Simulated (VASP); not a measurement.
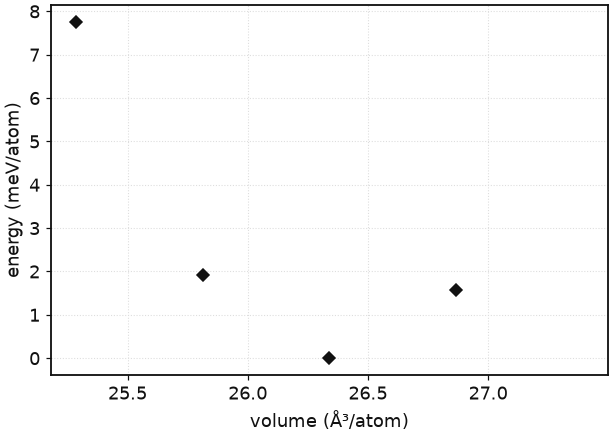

The figure shows the energy against volume for CdGeAs₂, space group I-42d (No. 122).

The given structure:
```
CELL_PARAMETERS angstrom
-3.02808 3.02808 5.74520
3.02808 -3.02808 5.74520
3.02808 3.02808 -5.74520
ATOMIC_POSITIONS crystal
Cd 0.50000 0.50000 0.00000
Cd 0.25000 0.75000 0.50000
As 0.09807 0.12500 0.47307
As 0.37500 0.90193 0.02693
As 0.65193 0.62500 0.52693
As 0.87500 0.34807 0.97307
Ge 0.75000 0.25000 0.50000
Ge 0.00000 0.00000 0.00000
```

Computed with VASP 6.6.1: plane-wave DFT, no spin polarisation; energies at scaled volumes of the given cell, shape and fractions fixed, counted from the fit's minimum, third-order Birch-Murnaghan fit. Level: PBE.

k mesh 6×6×6; occupations Gaussian; smearing width 0.02 eV; potentials VASP PAW PBE potentials, recommended; wave cutoff 520 eV.

The point at volume 27.39 Å³/atom is left out of the plot. What does the calculation give there?

```tsv
volume (Å³/atom)	energy (meV/atom)
27.39	6.23
```

Limits of the calculation: shape and atomic fractions are frozen while scaling, which makes layered, chain and framework solids too stiff.

Cost: 6 timed runs behind this (PBE equation of state; inputs of 8 atoms) took 86 s to 7.5 min of wall time each (median 90 s), on 4 MPI ranks of Intel Xeon 6975P-C (Granite Rapids). Launch command: `mpirun -np 4 vasp_std > vasp.out`. The hosts were shared with other jobs.
